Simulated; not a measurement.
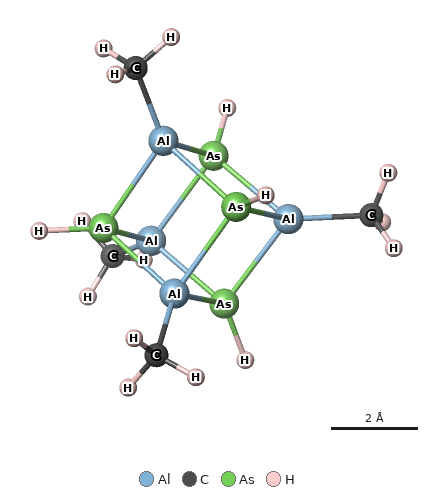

The structure (ball-and-stick view, seen on its broad side). Sticks mark near contacts. Bond lengths as drawn: Al–As 2.53 Å, Al–C 1.96 Å, As–H 1.52 Å and C–H 1.11 Å.

**Run report: C$_{4}$H$_{16}$Al$_{4}$As$_{4}$, single-point calculation**

System: C$_{4}$H$_{16}$Al$_{4}$As$_{4}$ ((MeAlAsH)4 cubane).
Method: RHF/STO-3G.

The geometry comes from this level: PBE-D4/def2-SVP.

The program's output
```
Functional definition: HF
  name "HF"
  cite "Fock, Z. Phys. 61, 126 (1930) doi:10.1007/BF01340294"
  parent pbe
  exchange = exact_x
  correlation = 0
these checks for a lower state are left out or cut short: starts
1609 factors; integrals over basis functions are off by at most 7.9e-5 eV
mean field evaluation 1: about -270821.0995 eV, gradient 2.7e1 eV
mean field evaluation 2: about -270821.3007 eV, gradient 2.7e1 eV
mean field evaluation 4: about -270824.9514 eV, gradient 1.7e0 eV
mean field evaluation 8: about -270824.9690 eV, gradient 6.4e-5 eV
mean field -270824.96896433 eV, -9952.6340376819 hartree, gradient 8.1e-5 eV, S^2 0.000000; 0 other end points of the search recorded, 0 dependent functions left out
reference -270824.96896433 eV, -9952.6340376819 hartree; 112, 112 occupied and 32, 32 virtual orbitals, 1609 factors
Total energy: -270824.96896433 eV, -9952.6340376819 hartree
Checks for a lower state left out: starts
```

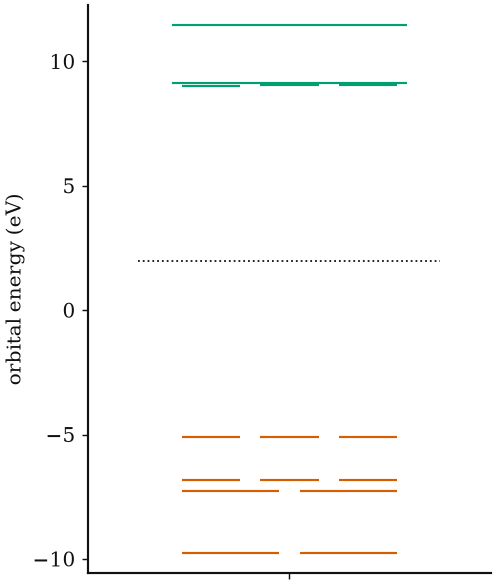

Orbital energies near the frontier; the dotted line parts filled from empty levels, and levels within 0.02 eV of each other stand side by side. Highest filled −5.08 eV, lowest empty 9.03 eV, 14.11 eV apart.

This output came from the following input.

Input file
```yaml
crystal:
  periodic: [false, false, false]
  atoms:
    - {symbol: Al, position_ang: [-0.050889, -1.928410, 1.123440]}
    - {symbol: C, position_ang: [-0.094139, -3.624636, 2.113088]}
    - {symbol: As, position_ang: [1.922880, -0.965187, -0.132865]}
    - {symbol: Al, position_ang: [0.481528, -0.403712, -2.135736]}
    - {symbol: C, position_ang: [0.905083, -0.744593, -4.023154]}
    - {symbol: As, position_ang: [-1.506448, -1.291310, -0.845652]}
    - {symbol: Al, position_ang: [-1.988545, 0.988287, 0.141963]}
    - {symbol: C, position_ang: [-3.737891, 1.873531, 0.260730]}
    - {symbol: As, position_ang: [-0.466328, 0.380901, 2.069895]}
    - {symbol: Al, position_ang: [1.557056, 1.325304, 0.879040]}
    - {symbol: C, position_ang: [2.928061, 2.504967, 1.644920]}
    - {symbol: As, position_ang: [0.048801, 1.854087, -1.081271]}
    - {symbol: H, position_ang: [0.125635, -4.481918, 1.443243]}
    - {symbol: H, position_ang: [0.658160, -3.627661, 2.929180]}
    - {symbol: H, position_ang: [-1.092079, -3.794303, 2.568335]}
    - {symbol: H, position_ang: [3.281058, -1.643456, -0.223819]}
    - {symbol: H, position_ang: [1.043780, -1.829074, -4.213880]}
    - {symbol: H, position_ang: [0.088958, -0.383324, -4.683039]}
    - {symbol: H, position_ang: [1.839140, -0.223368, -4.319583]}
    - {symbol: H, position_ang: [-2.567118, -2.202275, -1.444043]}
    - {symbol: H, position_ang: [-4.452205, 1.271939, 0.860367]}
    - {symbol: H, position_ang: [-3.644619, 2.870432, 0.739826]}
    - {symbol: H, position_ang: [-4.177131, 2.019873, -0.748054]}
    - {symbol: H, position_ang: [-0.800035, 0.652493, 3.528585]}
    - {symbol: H, position_ang: [3.695104, 2.765192, 0.886016]}
    - {symbol: H, position_ang: [2.476668, 3.450407, 2.011513]}
    - {symbol: H, position_ang: [3.443746, 2.018972, 2.499085]}
    - {symbol: H, position_ang: [0.081779, 3.166830, -1.848119]}
basis:
  gaussian: {orbitals: STO-3G}
hamiltonian: {xc: hf}
scf: {omitted_lower_state_checks: [starts]}
output: {orbitals: {seedname: orbitals}}
```

Command:
```bash
dft run in.yaml --threads 4 --pin off --events-out ev --progress --plain --max-ram 6963MiB
```

Results in brief

| quantity | value |
| --- | --- |
| outcome | converged |
| total energy | −270824.9690 eV |
| SCF solution under orbital rotations | stable |
| HOMO | −5.08 eV |
| LUMO | 9.03 eV |
| hardware | 4 threads of AMD EPYC, 23 GiB of memory available, shared host |
| wall time | 1.1 s (CPU time 4.1 s) |
| peak memory | 0.74 GiB |
